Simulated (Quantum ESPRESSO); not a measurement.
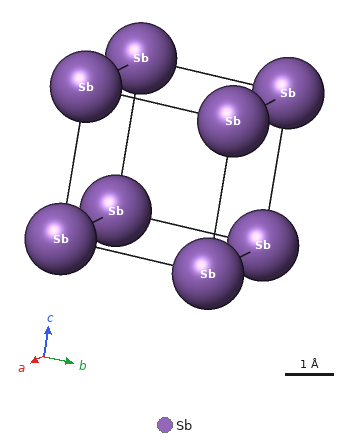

The structure as given in the input (spheres-only view of the cell of the calculation, set on other vectors, seen slightly off an axis). An atom can appear more than once, as a periodic image.

# Relaxation of cell and atoms, with input and output: Sb (part 1 of 2)

The run: relaxation of cell and atoms of Sb (1 atom in the cell). Method and program: Kohn-Sham DFT of a periodic cell, revPBE, unnamed-code NC SR PBE, no spin polarisation (Quantum ESPRESSO 7.5).

The structure derives from a Materials Project entry.

## Input file
```
&CONTROL
  calculation = 'vc-relax'
  prefix = 'pwscf'
  outdir = './tmp'
  pseudo_dir = './pseudo'
  tprnfor = .true.
  tstress = .true.
  disk_io = 'low'
  nstep = 40
  forc_conv_thr = 0.0004
  etot_conv_thr = 1d-05
/
&SYSTEM
  ibrav = 0
  nat = 1
  ntyp = 1
  ecutwfc = 80
  nbnd = 13
  input_dft = 'revpbe'
  occupations = 'smearing'
  smearing = 'fd'
  degauss = 0.00999582
/
&ELECTRONS
  conv_thr = 2d-10
  electron_maxstep = 120
  mixing_beta = 0.5
/
&IONS
  ion_dynamics = 'bfgs'
/
&CELL
  cell_dynamics = 'bfgs'
  press = 0
  press_conv_thr = 0.3
/
ATOMIC_SPECIES
Sb   121.7600 Sb.upf
CELL_PARAMETERS angstrom
   0.1733647600    2.3885337500    2.4958692300
   2.4173055400    0.0646925500    2.6045414300
   2.3204533900    2.4003538000    0.1615447000
ATOMIC_POSITIONS crystal
Sb     0.0000000000    0.0000000000    0.0000000000
K_POINTS automatic
4 4 4 0 0 0
```

Command:
```bash
OMP_NUM_THREADS=1 pw.x -in pw.in > pw.out
```

## Output
```
This program is part of the open-source Quantum ESPRESSO suite
     for quantum simulation of materials; please cite
         "P. Giannozzi et al., J. Phys.:Condens. Matter 21 395502 (2009);
         "P. Giannozzi et al., J. Phys.:Condens. Matter 29 465901 (2017);
         "P. Giannozzi et al., J. Chem. Phys. 152 154105 (2020);
          URL
     in publications or presentations arising from this work. More details at

     IMPORTANT: XC functional enforced from input :
     Exchange-correlation= REVPBE
                           (   1   4   4   4   0   0   0)
     Any further DFT definition will be discarded
     Please, verify this is what you really want

     Message from routine setup:
     using ibrav=0 with symmetry is DISCOURAGED, use correct ibrav instead

     G-vector sticks info
     --------------------
     sticks:   dense  smooth     PW     G-vecs:    dense   smooth      PW
     Sum         923     923    285                17305    17305    2935

     Using Slab Decomposition

     bravais-lattice index     =            0
     lattice parameter (alat)  =       6.5365  a.u.
     unit-cell volume          =     179.0211 (a.u.)^3
     number of atoms/cell      =            1
     number of atomic types    =            1
     number of electrons       =        15.00
     number of Kohn-Sham states=           13
     kinetic-energy cutoff     =      80.0000  Ry
     charge density cutoff     =     320.0000  Ry
     scf convergence threshold =      2.0E-10
     mixing beta               =       0.5000
     number of iterations used =            8  plain     mixing
     energy convergence thresh.=      1.0E-05
     force convergence thresh. =      4.0E-04
     press convergence thresh. =      3.0E-01
     Exchange-correlation= REVPBE
                           (   1   4   4   4   0   0   0)
     nstep                     =           40

     celldm(1)=   6.536517  celldm(2)=   0.000000  celldm(3)=   0.000000
     celldm(4)=   0.000000  celldm(5)=   0.000000  celldm(6)=   0.000000

     crystal axes: (cart. coord. in units of alat)
               a(1) = (   0.050120   0.690532   0.721563 )
               a(2) = (   0.698850   0.018703   0.752981 )
               a(3) = (   0.670850   0.693949   0.046703 )

     reciprocal axes: (cart. coord. in units 2 pi/alat)
               b(1) = ( -0.813804  0.737115  0.736992 )
               b(2) = (  0.730843 -0.751501  0.668417 )
               b(3) = (  0.790099  0.727796 -0.751378 )

     PseudoPot. # 1 for Sb read from file:
     Sb.upf
     Pseudo is Norm-conserving + core correction, Zval = 15.0
    unnamed make-channels, of a published file: Generated using ONCVPSP code by D. R.
     Using radial grid of 1434 points, 10 beta functions with:
                l(1) =   0
                l(2) =   0
                l(3) =   0
                l(4) =   1
                l(5) =   1
                l(6) =   1
                l(7) =   2
                l(8) =   2
                l(9) =   3
               l(10) =   3

     atomic species   valence    mass     pseudopotential
     Sb               15.00   121.76000     Sb( 1.00)

      2 Sym. Ops., with inversion, found

   Cartesian axes

     site n.     atom                  positions (alat units)
         1        Sb     tau(   1) = (   0.0000000   0.0000000   0.0000000  )

     number of k points=    36  Fermi-Dirac smearing, width (Ry)=  0.0100
                       cart. coord. in units 2pi/alat
        k(    1) = (   0.0000000   0.0000000   0.0000000), wk =   0.0312500
        k(    2) = (   0.1975248   0.1819490  -0.1878444), wk =   0.0625000
        k(    3) = (  -0.3950497  -0.3638980   0.3756889), wk =   0.0312500
        k(    4) = (   0.1827108  -0.1878751   0.1671043), wk =   0.0625000
        k(    5) = (   0.3802357  -0.0059261  -0.0207401), wk =   0.0625000
        k(    6) = (  -0.2123388  -0.5517731   0.5427932), wk =   0.0625000
        k(    7) = (  -0.0148140  -0.3698241   0.3549488), wk =   0.0625000
        k(    8) = (  -0.3654217   0.3757503  -0.3342086), wk =   0.0312500
        k(    9) = (  -0.1678968   0.5576993  -0.5220531), wk =   0.0625000
        k(   10) = (  -0.7604714   0.0118523   0.0414803), wk =   0.0312500
        k(   11) = (  -0.2034510   0.1842788   0.1842481), wk =   0.0625000
        k(   12) = (  -0.0059261   0.3662278  -0.0035964), wk =   0.0625000
        k(   13) = (  -0.5985007  -0.1796192   0.5599370), wk =   0.0625000
        k(   14) = (  -0.4009758   0.0023298   0.3720925), wk =   0.0625000
        k(   15) = (  -0.0207401  -0.0035964   0.3513524), wk =   0.0625000
        k(   16) = (   0.1767847   0.1783526   0.1635079), wk =   0.0625000
        k(   17) = (  -0.4157898  -0.3674944   0.7270413), wk =   0.0625000
        k(   18) = (  -0.2182650  -0.1855454   0.5391968), wk =   0.0625000
        k(   19) = (  -0.5688727   0.5600290  -0.1499605), wk =   0.0625000
        k(   20) = (  -0.3713478   0.7419780  -0.3378050), wk =   0.0625000
        k(   21) = (  -0.9639224   0.1961310   0.2257284), wk =   0.0625000
        k(   22) = (  -0.7663975   0.3780800   0.0378839), wk =   0.0625000
        k(   23) = (  -0.3861618   0.3721539   0.0171438), wk =   0.0625000
        k(   24) = (  -0.1886370   0.5541029  -0.1707007), wk =   0.0625000
        k(   25) = (  -0.7812115   0.0082559   0.3928327), wk =   0.0625000
        k(   26) = (  -0.5836867   0.1902049   0.2049882), wk =   0.0625000
        k(   27) = (   0.4069020  -0.3685575  -0.3684961), wk =   0.0312500
        k(   28) = (   0.6044268  -0.1866085  -0.5563406), wk =   0.0625000
        k(   29) = (   0.0118523  -0.7324555   0.0071928), wk =   0.0312500
        k(   30) = (   0.5896128  -0.5564327  -0.2013918), wk =   0.0625000
        k(   31) = (   0.7871377  -0.3744837  -0.3892363), wk =   0.0625000
        k(   32) = (   0.1945631  -0.9203307   0.1742971), wk =   0.0625000
        k(   33) = (   0.3920880  -0.7383817  -0.0135474), wk =   0.0625000
        k(   34) = (   0.0414803   0.0071928  -0.7027047), wk =   0.0312500
        k(   35) = (   0.2390051   0.1891418  -0.8905492), wk =   0.0625000
        k(   36) = (  -0.3535694  -0.3567052  -0.3270159), wk =   0.0312500

     Dense  grid:    17305 G-vectors     FFT dimensions: (  40,  40,  36)

     Initial potential from superposition of free atoms

     starting charge      14.9994, renormalised to      15.0000
     Starting wfcs are    9 randomized atomic wfcs +    4 random wfcs

     Self-consistent Calculation

     iteration #  1     ecut=    80.00 Ry     beta= 0.50
     Davidson diagonalization with overlap
     ethr =  1.00E-02,  avg # of iterations =  8.5

     Threshold (ethr) on eigenvalues was too large:
     Diagonalizing with lowered threshold

     Davidson diagonalization with overlap
     c_bands:  1 eigenvalues not converged
     c_bands:  2 eigenvalues not converged
     c_bands:  2 eigenvalues not converged
     c_bands:  2 eigenvalues not converged
     c_bands:  1 eigenvalues not converged
     c_bands:  1 eigenvalues not converged
     c_bands:  1 eigenvalues not converged
     c_bands:  1 eigenvalues not converged
     c_bands:  2 eigenvalues not converged
     c_bands:  2 eigenvalues not converged
     c_bands:  1 eigenvalues not converged
     c_bands:  1 eigenvalues not converged
     c_bands:  2 eigenvalues not converged
     c_bands:  1 eigenvalues not converged
     ethr =  2.15E-05,  avg # of iterations = 17.0

     total energy              =    -189.70376331 Ry
     estimated scf accuracy    <       0.00302491 Ry

     iteration #  2     ecut=    80.00 Ry     beta= 0.50
     Davidson diagonalization with overlap
     ethr =  2.02E-05,  avg # of iterations =  3.2

     total energy              =    -189.70383985 Ry
     estimated scf accuracy    <       0.00052491 Ry

     iteration #  3     ecut=    80.00 Ry     beta= 0.50
     Davidson diagonalization with overlap
     c_bands:  1 eigenvalues not converged
     c_bands:  1 eigenvalues not converged
     ethr =  3.50E-06,  avg # of iterations =  7.6

     total energy              =    -189.70388300 Ry
     estimated scf accuracy    <       0.00001750 Ry

     iteration #  4     ecut=    80.00 Ry     beta= 0.50
     Davidson diagonalization with overlap
     c_bands:  1 eigenvalues not converged
     ethr =  1.17E-07,  avg # of iterations =  5.4

     total energy              =    -189.70389480 Ry
     estimated scf accuracy    <       0.00000053 Ry

     iteration #  5     ecut=    80.00 Ry     beta= 0.50
     Davidson diagonalization with overlap
     ethr =  3.54E-09,  avg # of iterations =  5.2

     total energy              =    -189.70389535 Ry
     estimated scf accuracy    <       0.00000014 Ry

     iteration #  6     ecut=    80.00 Ry     beta= 0.50
     Davidson diagonalization with overlap
     ethr =  9.50E-10,  avg # of iterations =  2.9

     total energy              =    -189.70389540 Ry
     estimated scf accuracy    <          7.4E-09 Ry

     iteration #  7     ecut=    80.00 Ry     beta= 0.50
     Davidson diagonalization with overlap
     ethr =  4.92E-11,  avg # of iterations =  5.4

     total energy              =    -189.70389541 Ry
     estimated scf accuracy    <          8.4E-10 Ry

     iteration #  8     ecut=    80.00 Ry     beta= 0.50
     Davidson diagonalization with overlap
     ethr =  5.59E-12,  avg # of iterations =  4.0

     End of self-consistent calculation

          k = 0.0000 0.0000 0.0000 (  2175 PWs)   bands (ev):

   -17.1893 -17.1776 -17.1321 -17.1280 -17.1083  -0.7746  16.3799  17.6535
    18.9113  21.0886  22.4510  23.0086  24.4315

          k = 0.1975 0.1819-0.1878 (  2170 PWs)   bands (ev):

   -17.1742 -17.1489 -17.1291 -17.1205 -17.1003   0.5803  12.1076  15.2888
    16.9012  20.2402  21.9264  23.7642  24.3995

          k =-0.3950-0.3639 0.3757 (  2164 PWs)   bands (ev):

   -17.1822 -17.1527 -17.1354 -17.0882 -17.0523   3.5968   6.4563  14.5571
    16.2945  19.1191  21.4308  21.9947  22.6391

          k = 0.1827-0.1879 0.1671 (  2155 PWs)   bands (ev):

   -17.1860 -17.1582 -17.1312 -17.1139 -17.0967   0.4125  11.1704  16.1142
    17.6049  21.3532  22.3592  23.5923  24.2708

          k = 0.3802-0.0059-0.0207 (  2161 PWs)   bands (ev):

   -17.1693 -17.1410 -17.1238 -17.1152 -17.1059   1.0338  13.3162  13.9006
    14.4034  18.3322  19.6202  26.3302  27.3392

          k =-0.2123-0.5518 0.5428 (  2165 PWs)   bands (ev):

   -17.1714 -17.1438 -17.1247 -17.0973 -17.0567   4.0164   8.1297  11.9682
    13.0932  17.5088  21.9562  23.5361  27.0707

          k =-0.0148-0.3698 0.3549 (  2173 PWs)   bands (ev):

   -17.1509 -17.1367 -17.1249 -17.1215 -17.0912   2.4180  10.1251  11.2561
    15.0486  19.0418  22.2120  24.2465  25.9661

          k =-0.3654 0.3758-0.3342 (  2156 PWs)   bands (ev):

   -17.1917 -17.1510 -17.1378 -17.0969 -17.0594   2.8428   6.3014  15.8154
    16.8315  20.6699  21.4461  22.4998  23.6624

          k =-0.1679 0.5577-0.5221 (  2167 PWs)   bands (ev):

   -17.1631 -17.1389 -17.1236 -17.1140 -17.0675   3.5056   8.1955  12.1888
    13.4605  17.6116  22.7807  25.6310  26.9550

          k =-0.7605 0.0119 0.0415 (  2150 PWs)   bands (ev):

   -17.1931 -17.1734 -17.1008 -17.0638 -17.0449   5.3524   7.5580  12.0291
    12.5264  16.0033  16.6848  28.9215  31.8111

          k =-0.2035 0.1843 0.1842 (  2152 PWs)   bands (ev):

   -17.1645 -17.1450 -17.1356 -17.1179 -17.1064   0.6121  12.3030  15.6511
    16.3436  20.1721  21.9702  23.4304  24.1598

          k =-0.0059 0.3662-0.0036 (  2169 PWs)   bands (ev):

   -17.1987 -17.1395 -17.1249 -17.1059 -17.0968   0.8886  12.9320  13.2348
    15.8695  18.2284  19.7541  26.5942  27.7272

          k =-0.5985-0.1796 0.5599 (  2176 PWs)   bands (ev):

   -17.1625 -17.1375 -17.1266 -17.0957 -17.0825   3.6256   8.8692  11.4085
    12.7536  17.1772  23.6383  25.3110  27.7302

          k =-0.4010 0.0023 0.3721 (  2157 PWs)   bands (ev):

   -17.1464 -17.1408 -17.1352 -17.1214 -17.0645   2.9372   9.6445  11.2515
    14.7560  19.1368  22.4820  23.4668  24.5919

          k =-0.0207-0.0036 0.3514 (  2158 PWs)   bands (ev):

   -17.1944 -17.1512 -17.1211 -17.1073 -17.0955   0.7692  12.8722  14.2996
    15.1612  18.7413  19.3482  26.2459  27.5395

          k = 0.1768 0.1784 0.1635 (  2170 PWs)   bands (ev):

   -17.1835 -17.1704 -17.1293 -17.1097 -17.1031   0.2934  10.5713  16.9699
    17.9182  21.7953  22.7828  23.8228  25.1899

          k =-0.4158-0.3675 0.7270 (  2177 PWs)   bands (ev):

   -17.1707 -17.1428 -17.1185 -17.1040 -17.0984   2.3817   9.1201  10.9142
    16.5259  20.5317  23.9632  25.1565  25.3033

          k =-0.2183-0.1855 0.5392 (  2154 PWs)   bands (ev):

   -17.1894 -17.1525 -17.1146 -17.0986 -17.0526   3.6331   7.9782  11.0987
    14.6939  18.5892  22.3445  25.4983  26.1241

          k =-0.5689 0.5600-0.1500 (  2152 PWs)   bands (ev):

   -17.1720 -17.1380 -17.1173 -17.1109 -17.0830   3.0563   8.6541  11.2148
    14.1489  18.2993  24.3581  25.5940  28.7794

          k =-0.3713 0.7420-0.3378 (  2162 PWs)   bands (ev):

   -17.1869 -17.1365 -17.1151 -17.1117 -17.0971   1.9860   9.8104  10.5869
    16.5535  20.7471  24.9645  25.4327  26.8864

          k =-0.9639 0.1961 0.2257 (  2155 PWs)   bands (ev):

   -17.1623 -17.1418 -17.1154 -17.1119 -17.0856   3.1856   8.0823  12.4242
    13.9120  17.9179  22.4547  26.5308  27.2669

          k =-0.7664 0.3781 0.0379 (  2153 PWs)   bands (ev):

   -17.1545 -17.1378 -17.1332 -17.1097 -17.0554   5.0002   8.5122   9.7306
    10.8917  21.6678  23.1512  23.7517  25.1502

          k =-0.3862 0.3722 0.0171 (  2154 PWs)   bands (ev):

   -17.1599 -17.1422 -17.1260 -17.1168 -17.0761   2.6885   9.1989  10.9633
    15.9949  20.0600  23.0095  24.0969  25.1827

          k =-0.1886 0.5541-0.1707 (  2173 PWs)   bands (ev):

   -17.2019 -17.1475 -17.1124 -17.0978 -17.0575   3.4068   7.6439  11.6266
    15.1392  19.0589  20.6591  25.4172  27.6278

          k =-0.7812 0.0083 0.3928 (  2169 PWs)   bands (ev):

   -17.1523 -17.1423 -17.1351 -17.1041 -17.0535   5.0986   8.9018   9.4108
    11.0823  20.2183  22.2591  22.7500  25.2782

          k =-0.5837 0.1902 0.2050 (  2149 PWs)   bands (ev):

   -17.1742 -17.1533 -17.1246 -17.0922 -17.0459   4.1717   7.8855  11.9858
    13.4204  17.6437  21.1534  23.7829  26.3266

          k = 0.4069-0.3686-0.3685 (  2166 PWs)   bands (ev):

   -17.1727 -17.1513 -17.1423 -17.0912 -17.0462   3.7554   6.4776  14.7684
    15.9272  19.5029  21.0809  21.7153  22.1271

          k = 0.6044-0.1866-0.5563 (  2168 PWs)   bands (ev):

   -17.1632 -17.1388 -17.1272 -17.1041 -17.0679   3.7258   8.8136  11.3799
    12.8300  17.0620  24.1239  25.2309  26.8571

          k = 0.0119-0.7325 0.0072 (  2176 PWs)   bands (ev):

   -17.2167 -17.1662 -17.0884 -17.0768 -17.0489   4.7082   7.2910  11.4004
    14.1742  15.6129  18.1107  30.3927  31.0963

          k = 0.5896-0.5564-0.2014 (  2151 PWs)   bands (ev):

   -17.1783 -17.1448 -17.1182 -17.1048 -17.0583   3.6351   8.3632  11.0796
    14.0614  18.0037  23.5748  25.6930  26.0516

          k = 0.7871-0.3745-0.3892 (  2163 PWs)   bands (ev):

   -17.1530 -17.1377 -17.1217 -17.1119 -17.1070   2.2435   9.8912  11.4937
    15.3275  19.2616  22.9906  25.4059  25.6465

          k = 0.1946-0.9203 0.1743 (  2165 PWs)   bands (ev):
```

Run time: the revPBE cell relaxation behind this took 3.8 min of wall time on one thread of Intel Xeon Platinum 8488C (Sapphire Rapids). The host was shared, so the time is rough.
